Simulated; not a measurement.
# Run report: V6CoIr, single-point calculation

The run: single-point calculation of V6CoIr (Pm-3, 8 atoms in the cell). Method and program: DFT LDA, scalar-relativistic, plane waves, PAW, no spin polarisation.

The structure derives from a Materials Project entry.

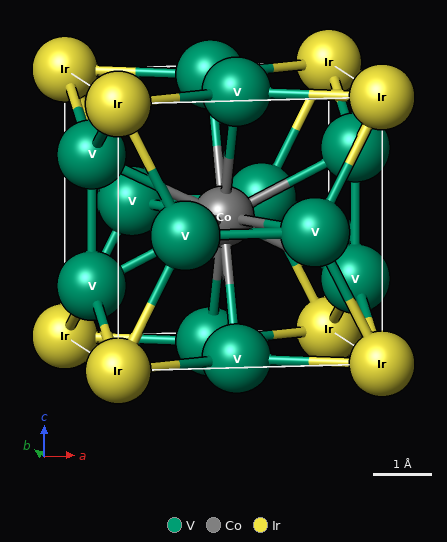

Figure 1. The structure (ball-and-stick view of the cell of the calculation, seen slightly off an axis). An atom can appear more than once, as a periodic image. Near neighbours in the periodic cell (some may lie outside the picture): V has 2 Co at 2.62 Å, 2 Ir at 2.64 Å and 2 V at 2.31 to 2.39 Å; Co has 12 V at 2.62 Å; Ir has 12 V at 2.64 Å.

**Input**
```yaml
crystal:
  lattice:
    - [4.69889463, 0.0, 0.0]
    - [0.0, 4.69889463, 0.0]
    - [0.0, 0.0, 4.69889463]
  atoms:
    - { symbol: V, position: [0.0, 0.5, 0.74568444] }
    - { symbol: V, position: [0.5, 0.25431556, 0.0] }
    - { symbol: V, position: [0.74568444, 0.0, 0.5] }
    - { symbol: V, position: [0.0, 0.5, 0.25431556] }
    - { symbol: V, position: [0.5, 0.74568444, 0.0] }
    - { symbol: V, position: [0.25431556, 0.0, 0.5] }
    - { symbol: Co, position: [0.5, 0.5, 0.5] }
    - { symbol: Ir, position: [0.0, 0.0, 0.0] }
basis:
  ecutwfc: 420
  fft_grid_basis: typed
kpoints:
  mp_grid: { grid: [8, 8, 8] }
hamiltonian:
  xc: lda
  pseudopotentials: { kind: paw }
scf:
  occupations: { method: gaussian, width: 0.05 }
output:
  forces: true
  stress: true
  eigenvalues: true
  bader: true
  write_density: true
  volumetric_format: npy
```

Launch command:
```bash
dft run input.yaml --threads 2 --pin off --max-ram 4096MiB --backend cpu --events-out ev --progress --plain --runs-dir out
```

**Output**
```
Engine: dft, aarch64-unknown-linux-gnu
Pseudopotentials: kind: paw
Pseudopotential: V, paw, valence charge 13, recommended cutoff 420 eV (normal), V.paw
Pseudopotential: Co, paw, valence charge 17, recommended cutoff 420 eV (normal), Co.paw
Pseudopotential: Ir, paw, valence charge 17, recommended cutoff 420 eV (normal), Ir.paw
Functional definition: SPW92
  exchange = slater_x
  correlation = pw_c
Crystal: 8 atoms, lattice volume = 103.750 Å³
Basis set: ecut = 420 eV, 2007 PW (Γ)
Bands: 68, of which v1, the nominal top of the filled ones, is band 56 counted from 1 (55 counted from 0)
Symmetry: 24 space group operations
Space group: Pm-3 (ITA 200), of the structure as read, at distance tolerance 4.7e-5 Å
k-points: 45 of 512
Non-local potential: V, projectors of the file, l = 0: 3, l = 1: 2, l = 2: 3, l = 3: 1
Non-local potential: Co, projectors of the file, l = 0: 3, l = 1: 2, l = 2: 3, l = 3: 1
Non-local potential: Ir, projectors of the file, l = 0: 3, l = 1: 2, l = 2: 2, l = 3: 1
PAW form: soft (Blöchl's): semilocal exchange-correlation on the pseudo side does not see the compensation charge
PAW frozen core: V, regenerated for the run's functional, and the local potential with it (the file was generated under x = pbe(κ = 0.804, μ = 0.2195149727645171), c = pbe(β = 0.06672455060314922))
PAW frozen core: Co, regenerated for the run's functional, and the local potential with it (the file was generated under x = pbe(κ = 0.804, μ = 0.2195149727645171), c = pbe(β = 0.06672455060314922))
PAW frozen core: Ir, regenerated for the run's functional, and the local potential with it (the file was generated under x = pbe(κ = 0.804, μ = 0.2195149727645171), c = pbe(β = 0.06672455060314922))
PAW one-centre angular grid: V, 590 points (default); XC on 64 Gauss nodes
PAW one-centre angular grid: Co, 590 points (default); XC on 64 Gauss nodes
PAW one-centre angular grid: Ir, 590 points (default); XC on 64 Gauss nodes
Initial density: superposition of atomic densities (neutral atoms: chi_scale 0, normalization atom), corrected by the library's trained network
Initial wavefunctions: pseudopotential atomic-orbital guess
Functional: x = slater, c = lda
SCF iter   1: F=—  HF=-33891.617362 eV  |F-HF|=—  |Δ(HF+E_count)|=         —  Δρ=2.54e-2  dr2=5.04e-1  ethr=1.77e-3  ⟨swp⟩=4.1  Hψ=9657  notcnv=0
preconditioner: auto → Kerker (q_TF=auto, 2.763 Å⁻¹)  [metal: Δε(μ)=0.003 eV  Ē_g=3.762 eV  σ=0.050 eV  W_gap=0.03  n_scr=32 (ndim 8)  ℏωp=25.3 eV  f_vac=0.000  D(μ)=5.82/eV (n_scr^D=56)]
SCF iter   2: F=—  HF=-33891.590819 eV  |F-HF|=—  |Δ(HF+E_count)|=   2.65e-2  Δρ=8.40e-3  dr2=6.31e-2  ethr=4.50e-4  ⟨swp⟩=2.0  Hψ=3836  notcnv=0  defer=241
SCF iter   3: F=—  HF=-33891.587998 eV  |F-HF|=—  |Δ(HF+E_count)|=   2.82e-3  Δρ=1.88e-3  dr2=4.17e-3  ethr=5.63e-5  ⟨swp⟩=1.0  Hψ=2819  notcnv=0  defer=241
SCF iter   4: F=—  HF=-33891.587827 eV  |F-HF|=—  |Δ(HF+E_count)|=   1.71e-4  Δρ=3.73e-4  dr2=1.09e-4  ethr=3.73e-6  ⟨swp⟩=1.9  Hψ=3036  notcnv=0  defer=241
SCF iter   5: F=—  HF=-33891.587803 eV  |F-HF|=—  |Δ(HF+E_count)|=   2.39e-5  Δρ=8.09e-5  dr2=5.51e-6  ethr=9.74e-8  ⟨swp⟩=2.0  Hψ=5338  notcnv=0  defer=241
SCF iter   6: F=—  HF=-33891.587810 eV  |F-HF|=—  |Δ(HF+E_count)|=   7.21e-6  Δρ=6.42e-5  dr2=4.37e-6  ethr=4.92e-9  ⟨swp⟩=2.0  Hψ=5346  notcnv=0  defer=241
SCF iter   7: F=—  HF=-33891.587810 eV  |F-HF|=—  |Δ(HF+E_count)|=   1.43e-7  Δρ=1.50e-5  dr2=2.76e-7  ethr=3.90e-9  ⟨swp⟩=1.3  Hψ=2850  notcnv=0  defer=241
SCF iter   8: F=-33891.587810 eV  HF=-33891.587810 eV  |F-HF|=3.60e-9  |Δ(HF+E_count)|=   2.59e-8  Δρ=2.69e-6  dr2=6.60e-9  ethr=8.93e-11  ⟨swp⟩=8.3  Hψ=11035  notcnv=0
SCF 1 converged in 8 iterations: F = -33891.587810 eV  dr2 = 6.60e-9
  greatest PAW one-centre occupation: 1.001 electrons in one spin orbital (limit 2), on the Co atom at site 6 (counted from 0), in its partial waves of l = 0
SCF converged after 8 iterations
Free energy (F): -33891.587810 eV
Harris-Foulkes:  -33891.587810 eV  (|F-HF|=3.60e-9)
Internal energy: -33891.580020 eV  (E = F + TS)
E sigma→0 (E₀):  -33891.583915 eV
Entropy (-TS):   -0.007790 eV (-0.974 meV/atom)
Fermi energy:    18.228998 eV
--- Per-component energies (eV) ---
  E_band       = -1208.858971
  E_kinetic    = 3097.628127
  E_local      = -9519.601005  (includes V_loc(G=0)·N_el)
  E_nonlocal   = 285.491253
  E_hartree    = 4168.836100
  E_xc         = -1203.767322
  E_vxc        = -1498.652663  (∫ρ·V_xc dr)
  E_paw        = -16770.403288  (= ΣΔE_a)
  E_vpaw       = -1911.397087  (= ΣTr[D̂ρ^β])
  E_aug_tail   = 0.001353  (compensation charges beyond the density's cutoff)
  E_ewald      = -13952.671990
  E_core_change = 2.906752  (= ΣΔE_core)
  E_smearing   = -0.007790  (= −TS)
  E_closure    = 0.000000  (closes the sum)
  Σ components = -33891.587810   (vs F -33891.587810, Δ=0.00e0)
--- Forces (eV/Å), atoms counted from 1 ---
  atom   1  V      0.00000000     0.00000000    -0.00340922
  atom   2  V      0.00000000     0.00340922     0.00000000
  atom   3  V     -0.00340922     0.00000000     0.00000000
  atom   4  V      0.00000000     0.00000000     0.00340922
  atom   5  V     -0.00000000    -0.00340922     0.00000000
  atom   6  V      0.00340922     0.00000000     0.00000000
  atom   7  Co     0.00000000    -0.00000000     0.00000000
  atom   8  Ir    -0.00000000     0.00000000     0.00000000
  max |Σ_I F_I| component: 2.78e-17 eV/Å
--- Stress (GPa, compression-positive) ---
      -11.114317       0.000000       0.000000
        0.000000     -11.114317       0.000000
        0.000000       0.000000     -11.114317
  P = ⅓ Tr σ = -11.1143 GPa (-111.143 kbar)
--- Band table (eV; the first three rows and the last of 45) ---
  k-point 0: bands = ["-76.0415", "-74.3398", "-45.3064", "-45.2266", "-45.2266", "-45.0036", "-45.0036", "-45.0036", "-39.7108", "-39.7108", "-39.7108", "-31.1465", "-31.1465", "-31.1465", "-19.9967", "-19.9967", "-19.8662", "-19.5950", "-19.5950", "-19.5950", "-19.3127", "-19.3127", "-19.3127", "-19.2898", "-19.2898", "-19.2898", "-19.2198", "-19.2198", "-19.2198", "-18.5318", "-18.5318", "-18.5318", "10.4414", "13.7073", "13.7073", "14.2834", "14.5226", "14.5226", "14.5226", "15.6020", "15.6020", "15.6020", "15.8292", "15.8292", "16.3268", "16.4585", "16.4585", "16.4585", "16.4844", "16.4844", "16.4844", "16.9005", "17.0905", "17.0905", "17.0905", "17.2848", "17.2848", "18.7476", "18.7476", "18.9602", "18.9602", "18.9602", "19.8244", "19.8244", "19.8244", "20.4337", "20.4337", "21.0230"]
  k-point 1: bands = ["-76.0415", "-74.3398", "-45.3016", "-45.2289", "-45.2204", "-45.0128", "-45.0036", "-45.0036", "-39.7108", "-39.7108", "-39.7106", "-31.1468", "-31.1465", "-31.1458", "-19.9946", "-19.9707", "-19.8487", "-19.5948", "-19.5929", "-19.5808", "-19.3298", "-19.3262", "-19.3094", "-19.3013", "-19.2736", "-19.2703", "-19.2234", "-19.2233", "-19.2227", "-18.5879", "-18.5320", "-18.5319", "10.5689", "13.6498", "13.7799", "14.1480", "14.3717", "14.5171", "14.5201", "15.6333", "15.6716", "15.6834", "15.7043", "15.9725", "16.1931", "16.2862", "16.2897", "16.4059", "16.5176", "16.5346", "16.6200", "16.9537", "17.1432", "17.2652", "17.2705", "17.2813", "17.3676", "18.6213", "18.7945", "18.9387", "18.9497", "18.9668", "19.8622", "19.8642", "19.9964", "20.3598", "20.3692", "21.0055"]
  k-point 2: bands = ["-76.0415", "-74.3398", "-45.2895", "-45.2358", "-45.2014", "-45.0384", "-45.0036", "-45.0036", "-39.7109", "-39.7108", "-39.7103", "-31.1474", "-31.1464", "-31.1441", "-19.9887", "-19.9500", "-19.7412", "-19.5948", "-19.5879", "-19.5436", "-19.3484", "-19.3389", "-19.3335", "-19.2998", "-19.2579", "-19.2462", "-19.2329", "-19.2318", "-19.2255", "-18.7456", "-18.5324", "-18.5322", "10.9352", "13.5131", "13.7846", "14.0009", "14.0875", "14.5136", "14.5340", "15.2072", "15.7039", "15.7386", "15.7653", "15.9594", "16.0707", "16.3063", "16.4201", "16.4409", "16.5728", "16.6215", "16.7171", "16.7448", "17.2539", "17.5226", "17.5574", "17.6196", "17.6480", "18.3906", "18.8183", "18.8936", "18.9032", "18.9328", "19.9434", "19.9989", "20.1952", "20.2296", "20.2854", "20.9577"]
  k-point 44: bands = ["-76.0415", "-74.3398", "-45.1515", "-45.1515", "-45.1515", "-45.1091", "-45.1091", "-45.1091", "-39.7100", "-39.7100", "-39.7100", "-31.1432", "-31.1432", "-31.1432", "-19.5491", "-19.5395", "-19.4327", "-19.4327", "-19.4327", "-19.4082", "-19.4082", "-19.4082", "-19.2715", "-19.2715", "-19.2661", "-19.2661", "-19.2560", "-19.2560", "-19.2560", "-19.1323", "-19.1323", "-19.1323", "13.4359", "13.4359", "13.4359", "13.5916", "14.2727", "14.2727", "14.6492", "14.8013", "14.8013", "14.8013", "15.8024", "15.8024", "16.7618", "16.7618", "16.7618", "16.9105", "16.9105", "16.9105", "17.4193", "17.4193", "17.4193", "17.6381", "17.6381", "17.6381", "19.0195", "19.0195", "19.0195", "19.3652", "19.3652", "19.3652", "19.4607", "19.4607", "20.0857", "20.0857", "20.0857", "20.3469"]
--- Bader charges: 8 sites ---
  site symbol  charge [e]  shift [e]
     0      V      0.5530     0.0015
     1      V      0.5530     0.0015
     2      V      0.5530     0.0015
     3      V      0.5530     0.0015
     4      V      0.5530     0.0015
     5      V      0.5530     0.0015
     6     Co     -1.2403     0.0069
     7     Ir     -2.0779     0.0024
  estimated error of the sums over rays = 5.4e-4 e
```

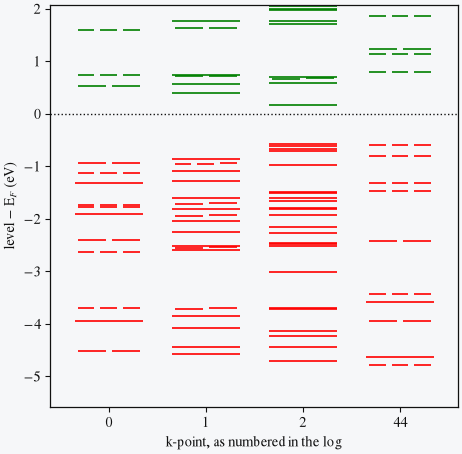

Figure 2. Kohn–Sham levels near the Fermi level (dotted) at the few k-points that the log prints; levels within 0.02 eV of each other stand side by side. The system is metallic on the full mesh.

**Key numbers**

| quantity | value |
| --- | --- |
| outcome | converged |
| space group (tolerance 0.01 Å) | Pm-3 (200) |
| electrons treated | 112 |
| free energy | −33891.5878 eV |
| Fermi energy | 18.229 eV |
| gap on the k-point mesh | none (metallic) |
| pressure | −11.11 GPa |
| largest force (length of the vector) | 0.003 eV/Å |
| hardware | 2 threads of Arm Neoverse N1, 98 GiB of memory available, shared host |
| wall time | 60 s (CPU time 2 min) |
| peak memory | 0.55 GiB |

The run has no spin polarisation, so a magnetic state may lie lower. Spin–orbit coupling is left out, which matters for Ir. The cell is under a tension of 11.1 GPa at this level, so it is not at its equilibrium volume.
